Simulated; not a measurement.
# Photoemission and inverse photoemission of 1H-WTe₂ monolayer

1H-WTe₂ monolayer, a = 3.562 Å in the plane. Calculated with the LDA functional (a plane-wave cutoff of 420 eV and 12 × 12 × 1 k-points). Each shell's density of states is weighted with its atomic cross section and broadened (Gaussian of 0.35 eV, Lorentzian of 0.05 eV growing by 0.08 eV per eV of depth). Atoms further below the surface count less. The inverse spectrum is the broadened density of empty states without matrix elements.

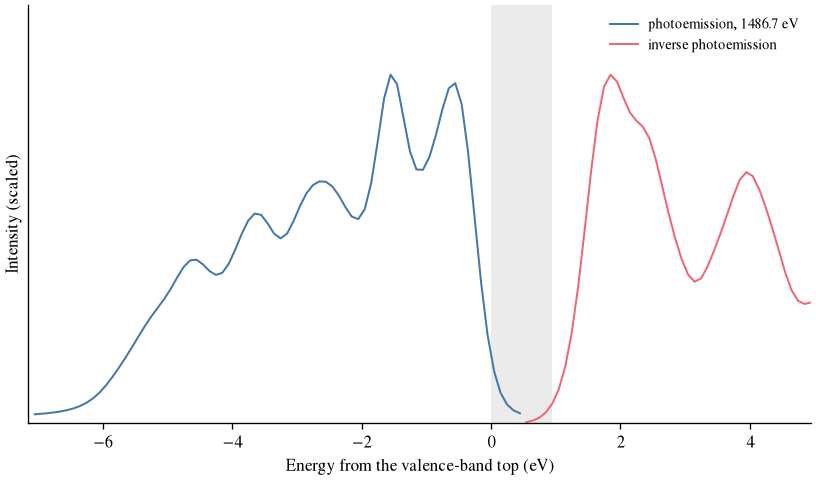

The levels leave a gap of 0.9 eV (shaded). Read at a tenth of each curve's maximum in the plot, the two spectra stand 0.9 eV apart: broadening carries the photoemission edge 0.1 eV into the gap and the inverse spectrum sets in 0.1 eV above the lowest empty state, since few states lie there. By the density of states the highest filled states are a mix of W 5d (55 %) and Te 5p (40 %); the lowest empty ones are mainly W 5d (65 %) with Te 5p (27 %).

LDA as a rule gives too small a gap. Spin–orbit coupling is left out; with W and Te it would split and shift some states. The stable form of such sheets is the distorted 1T′ one, which has next to no gap.

The run (SCF, states at listed k-points, fields at the nuclei and DOS, LDA, Te2W, 3 atoms, k-mesh 12×12×1, cutoff 420 eV) took 22 s on 2 threads of Arm Neoverse V1, shared host.
